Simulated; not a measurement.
# GdIn: constrained or rigid moments?

GdIn in the cubic space group Pm3̄m, with a = 3.830 Å. Both sets of couplings belong to the same antiferromagnetic state, computed with LDA+U (a plane-wave cutoff of 420 eV and 10 × 10 × 5 k-points for the magnetic cell of 4 atoms), with U = 6 eV on Gd f. One comes from small turns of the moments, whose directions were held while everything else could respond; the other from the magnetic force theorem: the moments turn rigidly by small angles and nothing else responds. Energies follow E = −Σ J(ij) e(i)·e(j) with each pair counted twice, so J > 0 favours parallel moments.

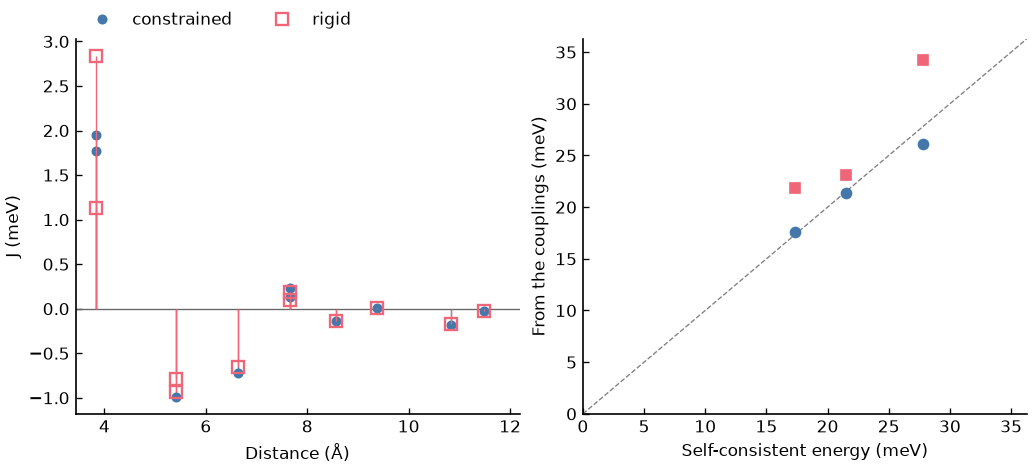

At 3.83 Å, where coupling is strongest, J is 1.82 meV with constrained and 2.27 meV with rigid moments (means over the pairs at this distance, which aren't all alike). The second plot sets the energies of three other collinear orders, as the couplings predict them, against self-consistent runs (all per magnetic atom and from this state). The constrained set is off by 1.67 meV at most, the rigid one by 6.44 meV, and the constrained set is closer for every order. Rigid moments are the cheaper approximation; they can miss the size of a coupling and at times its sign. This is the order of the calculation; it isn't set against experiment here.

Wall times of the underlying runs (LDA+U, spin-polarised, GdIn, cutoff 420 eV), all on 4 threads of Arm Neoverse V2, shared host:

| run | atoms | k-mesh | runs | wall time |
| --- | --- | --- | --- | --- |
| SCF | 2 | 10×10×10 | 1 | 2.4 s |
| SCF | 4 | 5×10×10 | 1 | 3.6 s |
| SCF | 4 | 10×5×10 | 1 | 7.1 s |
| SCF, exchange couplings and bands, from a saved state | 4 | 10×10×5 | 2 | 40 s to 6.6 min each |

Each time is that of one step. Some steps read the files of earlier runs, which need not all be listed here.
